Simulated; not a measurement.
The Ca⁺ ion; electrons: [Ar] 4s1. Level of theory: scalar-relativistic Kohn-Sham, r2SCAN, spin-unpolarised, spherical densities, finite nucleus. Computed with the in-house radial solver.

```
Z 20
configuration [Ar] 4s1
relativity scalar-relativistic
functional r2scan,r2scan
spin unpolarised
nucleus finite rms 3.4776 fm
c 137.035999084
```

Launched within a batch that task.json describes:
```bash
python run_ks.py task.json out
```

Wanted: the electron density ρ(r) on a logarithmic scale.

The density falls from 5200 electrons/bohr³ at the inner end (r = 0.0025 bohr) to 0.001 at r = 4.36 bohr, a common measure of the size of an atom or ion. The highest occupied orbital, 4s (⟨r⟩ = 3.70 bohr, −8.85 eV), is also the most diffuse and sets the fall-off far out: over the last part drawn ln ρ falls by 1.5 per bohr, against 2√(−2ε) = 1.6 for the pure exponential. The steps in the slope mark the shells; the radial density has its minima at 0.12 and 0.66 bohr.

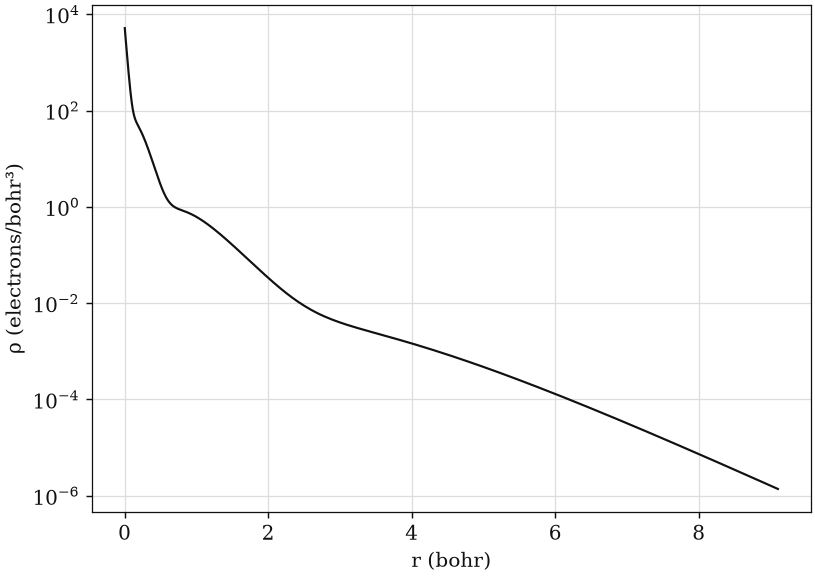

The run behind this took 0.11 s (wall time) on one thread (processor not recorded).
